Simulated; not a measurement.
# La(3-CNacac)3 (C₁₈H₁₈LaN₃O₆): single points with varied inputs, part 2 of 2

Gaussian basis; the settings change from run to run.

## Step 4: r2SCAN50/def2-SVP

Options: charge -1, multiplicity 2, restricted open-shell orbitals, density fitting with def2-universal-jkfit, a grid of angular degree 11, D3(BJ) with three-body dispersion.

The input, in.yaml:

```yaml
crystal:
  periodic: [false, false, false]
  atoms:
    - {symbol: La, position_ang: [-0.002663, -0.000968, 0.004457]}
    - {symbol: O, position_ang: [0.470174, -0.492636, 2.331592]}
    - {symbol: C, position_ang: [1.408838, -0.388722, 3.184082]}
    - {symbol: C, position_ang: [1.149734, -0.884217, 4.585455]}
    - {symbol: C, position_ang: [2.694019, 0.176658, 2.872815]}
    - {symbol: C, position_ang: [3.670454, 0.241390, 3.911526]}
    - {symbol: N, position_ang: [4.477059, 0.297224, 4.766642]}
    - {symbol: C, position_ang: [3.050830, 0.680672, 1.573939]}
    - {symbol: C, position_ang: [4.432461, 1.250258, 1.366494]}
    - {symbol: O, position_ang: [2.255260, 0.670031, 0.581184]}
    - {symbol: H, position_ang: [1.880896, -1.671159, 4.862971]}
    - {symbol: H, position_ang: [1.287236, -0.065428, 5.321466]}
    - {symbol: H, position_ang: [0.122689, -1.284502, 4.655075]}
    - {symbol: H, position_ang: [5.207662, 0.492582, 1.602580]}
    - {symbol: H, position_ang: [4.542647, 1.588486, 0.320857]}
    - {symbol: H, position_ang: [4.612601, 2.098674, 2.058438]}
    - {symbol: O, position_ang: [-2.332341, 0.465400, 0.491592]}
    - {symbol: C, position_ang: [-3.187710, 1.401127, 0.385070]}
    - {symbol: C, position_ang: [-4.589932, 1.136967, 0.875337]}
    - {symbol: C, position_ang: [-2.878361, 2.688207, -0.177135]}
    - {symbol: C, position_ang: [-3.920038, 3.661256, -0.244911]}
    - {symbol: N, position_ang: [-4.777957, 4.464701, -0.303115]}
    - {symbol: C, position_ang: [-1.578308, 3.050301, -0.674101]}
    - {symbol: C, position_ang: [-1.372657, 4.433636, -1.240260]}
    - {symbol: O, position_ang: [-0.583125, 2.257766, -0.660698]}
    - {symbol: H, position_ang: [-4.870489, 1.863531, 1.665511]}
    - {symbol: H, position_ang: [-5.324204, 1.277721, 0.055556]}
    - {symbol: H, position_ang: [-4.658795, 0.107772, 1.270321]}
    - {symbol: H, position_ang: [-1.611200, 5.206478, -0.480904]}
    - {symbol: H, position_ang: [-0.326673, 4.546619, -1.576381]}
    - {symbol: H, position_ang: [-2.063605, 4.614806, -2.089249]}
    - {symbol: O, position_ang: [-0.486761, -2.329301, -0.471693]}
    - {symbol: C, position_ang: [-0.380062, -3.180467, -1.411262]}
    - {symbol: C, position_ang: [-0.869197, -4.584205, -1.153024]}
    - {symbol: C, position_ang: [0.184087, -2.865809, -2.696145]}
    - {symbol: C, position_ang: [0.252743, -3.903225, -3.673698]}
    - {symbol: N, position_ang: [0.311662, -4.757561, -4.480904]}
    - {symbol: C, position_ang: [0.682621, -1.564538, -3.051641]}
    - {symbol: C, position_ang: [1.249376, -1.352651, -4.433780]}
    - {symbol: O, position_ang: [0.667924, -0.572649, -2.255013]}
    - {symbol: H, position_ang: [-1.656592, -4.863756, -1.882920]}
    - {symbol: H, position_ang: [-0.047830, -5.316788, -1.293432]}
    - {symbol: H, position_ang: [-1.267091, -4.656914, -0.125252]}
    - {symbol: H, position_ang: [0.490853, -1.588894, -5.208128]}
    - {symbol: H, position_ang: [1.584581, -0.305876, -4.542318]}
    - {symbol: H, position_ang: [2.099204, -2.041997, -4.617018]}
basis:
  gaussian: {orbitals: def2-SVP, fitting: {mean_field: def2-universal-jkfit}, final_grid: {core_spheres: 5, valence_spheres: 4, degree: 11}}
total_charge: -1
magnetization: {spin_polarized: false, initial_magnetization: 1}
hamiltonian: {xc: {name: r2SCAN50}, dispersion: d3bjatm}
scf: {omitted_lower_state_checks: [starts]}
output: {forces: true}
```

Command:

```console
> dft run in.yaml --threads 2 --pin off --events-out ev --progress --plain --max-ram 32768MiB --backend cuda --devices 0, --max-vram 18GiB
```

What it wrote:

```text
Functional definition: r2SCAN50
  name "r2SCAN50"
  cite "Bursch, Neugebauer, Ehlert & Grimme, J. Chem. Phys. 156, 134105 (2022) doi:10.1063/5.0086040"
  cite "Furness, Kaplan, Ning, Perdew & Sun, J. Phys. Chem. Lett. 11, 8208 (2020) doi:10.1021/acs.jpclett.0c02405"
  cite "Furness, Kaplan, Ning, Perdew & Sun, J. Phys. Chem. Lett. 11, 9248 (2020) doi:10.1021/acs.jpclett.0c03077"
  parent r2scan
  parameter a = 0.5
  parameter k0 = 0.174
  parameter k1 = 0.065
  parameter a1 = 4.9479
  exchange = (1 - a)*r2scan_x(k0 = k0, k1 = k1, a1 = a1) + a*exact_x
  correlation = r2scan_c
these checks for a lower state are left out or cut short: starts
2594 factors; integrals over basis functions are off by at most 2.4e-1 eV
mean field evaluation 1: about -36501.0914 eV, gradient 1.0e2 eV
mean field evaluation 2: about -36501.0766 eV, gradient 1.0e2 eV
mean field evaluation 4: about -36519.4172 eV, gradient 3.2e1 eV
mean field evaluation 8: about -36521.5085 eV, gradient 1.2e1 eV
mean field evaluation 16: about -36521.9645 eV, gradient 2.8e-1 eV
mean field evaluation 32: about -36521.9666 eV, gradient 3.6e-5 eV
mean field -36521.96661123 eV, -1342.1575174845 hartree, gradient 1.0e-7 eV, S^2 0.750000; 0 other end points of the search recorded, 0 dependent functions left out
the calculation of the forces begins
reference -36521.96663224 eV, -1342.1575182567 hartree; 104, 103 occupied and 396, 397 virtual orbitals, 2594 factors
Total energy: -36522.62307879 eV, -1342.1816422223 hartree
Atom 0 at    -0.002663    -0.000968     0.004457 Å, force     1.004945     0.061806     1.061514 eV/Å
Atom 1 at     0.470174    -0.492636     2.331592 Å, force     0.138435     0.049449    -0.108997 eV/Å
Atom 2 at     1.408838    -0.388722     3.184082 Å, force     0.453383     0.200612    -0.104178 eV/Å
Atom 3 at     1.149734    -0.884217     4.585455 Å, force     0.207693     0.071581     0.111417 eV/Å
Atom 4 at     2.694019     0.176658     2.872815 Å, force    -0.431607    -0.031958    -0.453148 eV/Å
Atom 5 at     3.670454     0.241390     3.911526 Å, force     1.792010     0.137274     1.883147 eV/Å
Atom 6 at     4.477059     0.297224     4.766642 Å, force    -2.238145    -0.161748    -2.364367 eV/Å
Atom 7 at     3.050830     0.680672     1.573939 Å, force    -0.117578    -0.181117     0.451853 eV/Å
Atom 8 at     4.432461     1.250258     1.366494 Å, force     0.099118    -0.043441     0.219971 eV/Å
Atom 9 at     2.255260     0.670031     0.581184 Å, force    -0.114265    -0.047754     0.146290 eV/Å
Atom 10 at     1.880896    -1.671159     4.862971 Å, force    -0.442493     0.257261    -0.048932 eV/Å
Atom 11 at     1.287236    -0.065428     5.321466 Å, force    -0.114750    -0.405720    -0.403757 eV/Å
Atom 12 at     0.122689    -1.284502     4.655075 Å, force     0.513651     0.229192    -0.024421 eV/Å
Atom 13 at     5.207662     0.492582     1.602580 Å, force    -0.418619     0.367412    -0.164042 eV/Å
Atom 14 at     4.542647     1.588486     0.320857 Å, force    -0.043066    -0.197707     0.525106 eV/Å
Atom 15 at     4.612601     2.098674     2.058438 Å, force    -0.001752    -0.289376    -0.427567 eV/Å
Atom 16 at    -2.332341     0.465400     0.491592 Å, force    -1.269011     1.422964    -0.302708 eV/Å
Atom 17 at    -3.187710     1.401127     0.385070 Å, force     0.957001    -0.724599    -0.059946 eV/Å
Atom 18 at    -4.589932     1.136967     0.875337 Å, force    -0.250958     0.153422     0.089371 eV/Å
Atom 19 at    -2.878361     2.688207    -0.177135 Å, force     0.249644    -0.223540    -0.048563 eV/Å
Atom 20 at    -3.920038     3.661256    -0.244911 Å, force    -2.090023     1.840495    -0.162931 eV/Å
Atom 21 at    -4.777957     4.464701    -0.303115 Å, force     2.486873    -2.256561     0.248880 eV/Å
Atom 22 at    -1.578308     3.050301    -0.674101 Å, force     0.679798    -0.943099     0.139043 eV/Å
Atom 23 at    -1.372657     4.433636    -1.240260 Å, force    -0.145902     0.133553    -0.038170 eV/Å
Atom 24 at    -0.583125     2.257766    -0.660698 Å, force    -1.518980     1.230991    -0.106936 eV/Å
Atom 25 at    -4.870489     1.863531     1.665511 Å, force     0.252690    -0.373056    -0.409481 eV/Å
Atom 26 at    -5.324204     1.277721     0.055556 Å, force     0.357864    -0.154388     0.400932 eV/Å
Atom 27 at    -4.658795     0.107772     1.270321 Å, force     0.109171     0.554617    -0.186142 eV/Å
Atom 28 at    -1.611200     5.206478    -0.480904 Å, force     0.215872    -0.356742    -0.392955 eV/Å
Atom 29 at    -0.326673     4.546619    -1.576381 Å, force    -0.540856    -0.135192     0.220681 eV/Å
Atom 30 at    -2.063605     4.614806    -2.089249 Å, force     0.351900    -0.156955     0.466907 eV/Å
Atom 31 at    -0.486761    -2.329301    -0.471693 Å, force     0.067224    -1.319229    -1.427930 eV/Å
Atom 32 at    -0.380062    -3.180467    -1.411262 Å, force     0.052597     0.988838     0.619531 eV/Å
Atom 33 at    -0.869197    -4.584205    -1.153024 Å, force    -0.021145    -0.148707    -0.138993 eV/Å
Atom 34 at     0.184087    -2.865809    -2.696145 Å, force    -0.089651     0.223574     0.235253 eV/Å
Atom 35 at     0.252743    -3.903225    -3.673698 Å, force     0.135578    -1.955590    -1.982035 eV/Å
Atom 36 at     0.311662    -4.757561    -4.480904 Å, force    -0.099264     2.408063     2.353462 eV/Å
Atom 37 at     0.682621    -1.564538    -3.051641 Å, force    -0.185840     0.785307     0.892182 eV/Å
Atom 38 at     1.249376    -1.352651    -4.433780 Å, force     0.124216    -0.166331    -0.230394 eV/Å
Atom 39 at     0.667924    -0.572649    -2.255013 Å, force    -0.118877    -1.518495    -1.185446 eV/Å
Atom 40 at    -1.656592    -4.863756    -1.882920 Å, force     0.428024     0.208919     0.367799 eV/Å
Atom 41 at    -0.047830    -5.316788    -1.293432 Å, force    -0.430270     0.344761     0.169940 eV/Å
Atom 42 at    -1.267091    -4.656914    -0.125252 Å, force     0.248433     0.117611    -0.533848 eV/Å
Atom 43 at     0.490853    -1.588894    -5.208128 Å, force     0.362973     0.198789     0.369238 eV/Å
Atom 44 at     1.584581    -0.305876    -4.542318 Å, force    -0.157631    -0.556710     0.133856 eV/Å
Atom 45 at     2.099204    -2.041997    -4.617018 Å, force    -0.448407     0.361526     0.199510 eV/Å
Dipole moment:    -0.633027    -0.041374    -0.662929 e Å
Checks for a lower state left out: starts
```

Wall time 27 s (1 × H100 (card shared with other runs) with 2 threads of AMD EPYC 7R13, shared host).

Largest force 3.369 eV/Å.

## Step 5: r2SCAN50/def2-SVPD

Options: coordinates scaled by 0.92, density fitting with def2-universal-jkfit, D3(BJ) dispersion.

The input, in.yaml:

```yaml
crystal:
  periodic: [false, false, false]
  atoms:
    - {symbol: La, position_ang: [-0.002450, -0.000890, 0.004100]}
    - {symbol: O, position_ang: [0.432560, -0.453225, 2.145065]}
    - {symbol: C, position_ang: [1.296131, -0.357624, 2.929356]}
    - {symbol: C, position_ang: [1.057755, -0.813480, 4.218618]}
    - {symbol: C, position_ang: [2.478497, 0.162526, 2.642990]}
    - {symbol: C, position_ang: [3.376818, 0.222079, 3.598604]}
    - {symbol: N, position_ang: [4.118894, 0.273446, 4.385311]}
    - {symbol: C, position_ang: [2.806763, 0.626219, 1.448024]}
    - {symbol: C, position_ang: [4.077864, 1.150237, 1.257174]}
    - {symbol: O, position_ang: [2.074839, 0.616429, 0.534689]}
    - {symbol: H, position_ang: [1.730425, -1.537466, 4.473933]}
    - {symbol: H, position_ang: [1.184257, -0.060194, 4.895749]}
    - {symbol: H, position_ang: [0.112874, -1.181742, 4.282669]}
    - {symbol: H, position_ang: [4.791049, 0.453175, 1.474374]}
    - {symbol: H, position_ang: [4.179235, 1.461407, 0.295189]}
    - {symbol: H, position_ang: [4.243593, 1.930780, 1.893763]}
    - {symbol: O, position_ang: [-2.145754, 0.428168, 0.452265]}
    - {symbol: C, position_ang: [-2.932694, 1.289037, 0.354264]}
    - {symbol: C, position_ang: [-4.222737, 1.046010, 0.805310]}
    - {symbol: C, position_ang: [-2.648092, 2.473151, -0.162964]}
    - {symbol: C, position_ang: [-3.606435, 3.368356, -0.225318]}
    - {symbol: N, position_ang: [-4.395721, 4.107525, -0.278866]}
    - {symbol: C, position_ang: [-1.452044, 2.806277, -0.620173]}
    - {symbol: C, position_ang: [-1.262845, 4.078945, -1.141039]}
    - {symbol: O, position_ang: [-0.536475, 2.077144, -0.607842]}
    - {symbol: H, position_ang: [-4.480849, 1.714449, 1.532270]}
    - {symbol: H, position_ang: [-4.898268, 1.175503, 0.051112]}
    - {symbol: H, position_ang: [-4.286092, 0.099150, 1.168695]}
    - {symbol: H, position_ang: [-1.482304, 4.789960, -0.442432]}
    - {symbol: H, position_ang: [-0.300539, 4.182889, -1.450270]}
    - {symbol: H, position_ang: [-1.898516, 4.245621, -1.922109]}
    - {symbol: O, position_ang: [-0.447820, -2.142956, -0.433957]}
    - {symbol: C, position_ang: [-0.349657, -2.926030, -1.298361]}
    - {symbol: C, position_ang: [-0.799661, -4.217469, -1.060782]}
    - {symbol: C, position_ang: [0.169360, -2.636544, -2.480453]}
    - {symbol: C, position_ang: [0.232524, -3.590967, -3.379803]}
    - {symbol: N, position_ang: [0.286729, -4.376956, -4.122431]}
    - {symbol: C, position_ang: [0.628011, -1.439375, -2.807509]}
    - {symbol: C, position_ang: [1.149426, -1.244439, -4.079077]}
    - {symbol: O, position_ang: [0.614491, -0.526837, -2.074612]}
    - {symbol: H, position_ang: [-1.524065, -4.474656, -1.732287]}
    - {symbol: H, position_ang: [-0.044003, -4.891445, -1.189957]}
    - {symbol: H, position_ang: [-1.165724, -4.284361, -0.115232]}
    - {symbol: H, position_ang: [0.451585, -1.461783, -4.791477]}
    - {symbol: H, position_ang: [1.457815, -0.281406, -4.178932]}
    - {symbol: H, position_ang: [1.931268, -1.878637, -4.247656]}
basis:
  gaussian: {orbitals: def2-SVPD, fitting: {mean_field: def2-universal-jkfit}}
hamiltonian: {xc: {name: r2SCAN50}, dispersion: d3bj}
```

Same command.

What it wrote:

```text
Warning: the engine holds no damping parameters fitted to this dispersion correction and functional, so the run takes those fitted to r2scan50 beside the three-body term, which d3bj leaves out (hamiltonian.dispersion, under Limitations)
Functional definition: r2SCAN50
  name "r2SCAN50"
  cite "Bursch, Neugebauer, Ehlert & Grimme, J. Chem. Phys. 156, 134105 (2022) doi:10.1063/5.0086040"
  cite "Furness, Kaplan, Ning, Perdew & Sun, J. Phys. Chem. Lett. 11, 8208 (2020) doi:10.1021/acs.jpclett.0c02405"
  cite "Furness, Kaplan, Ning, Perdew & Sun, J. Phys. Chem. Lett. 11, 9248 (2020) doi:10.1021/acs.jpclett.0c03077"
  parent r2scan
  parameter a = 0.5
  parameter k0 = 0.174
  parameter k1 = 0.065
  parameter a1 = 4.9479
  exchange = (1 - a)*r2scan_x(k0 = k0, k1 = k1, a1 = a1) + a*exact_x
  correlation = r2scan_c
2594 factors; integrals over basis functions are off by at most 1.7e-1 eV
mean field evaluation 1: about -36487.6317 eV, gradient 1.2e2 eV
mean field evaluation 2: about -36493.4942 eV, gradient 1.1e2 eV
mean field evaluation 4: about -36513.6588 eV, gradient 4.5e0 eV
mean field evaluation 8: about -36513.7179 eV, gradient 5.8e-1 eV
mean field evaluation 16: about -36513.7186 eV, gradient 2.5e-4 eV
mean field -36513.71855217 eV, -1341.8544069049 hartree, gradient 7.7e-5 eV, S^2 0.000000; 0 other end points of the search recorded, 0 dependent functions left out
reference -36513.71857684 eV, -1341.8544078115 hartree; 103, 103 occupied and 634, 634 virtual orbitals, 2594 factors
Total energy: -36514.41958369 eV, -1341.8801693381 hartree
```

It took 16 s on 1 × H100 (card shared with other runs) with 2 threads of AMD EPYC 7R13, shared host.

## Step 6: The runs in one table

| level | charge | multiplicity | geometry | functions | energy (eV) | time |
| --- | --- | --- | --- | --- | --- | --- |
| HSE06/def2-SVPD | 1 | 2 | relaxed | 737 | -36504.192 | 19 s |
| B97/def2-mTZVP | -1 | 2 | shaken | 630 | -36575.891 | 12 s |
| r2SCAN50/def2-SVP | -1 | 2 | relaxed | 500 | -36522.623 | 27 s |
| r2SCAN50/def2-SVPD | 0 | 1 | scaled | 737 | -36514.420 | 16 s |

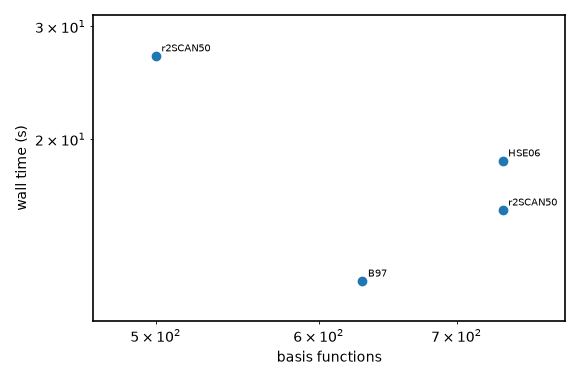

Wall time against the number of basis functions (shared host).

## Step 7: Results

This closing draws on all 2 parts.

| quantity | value |
| --- | --- |
| runs | 4 |
| quickest | B97/def2-mTZVP, 12 s |
| slowest | r2SCAN50/def2-SVP, 27 s |

The runs differ in state or geometry as well as level, so their energies can't be set against each other. r2SCAN50/def2-SVP took 2 times as long as B97/def2-mTZVP. The jobs differ in tasks and options as well as level.
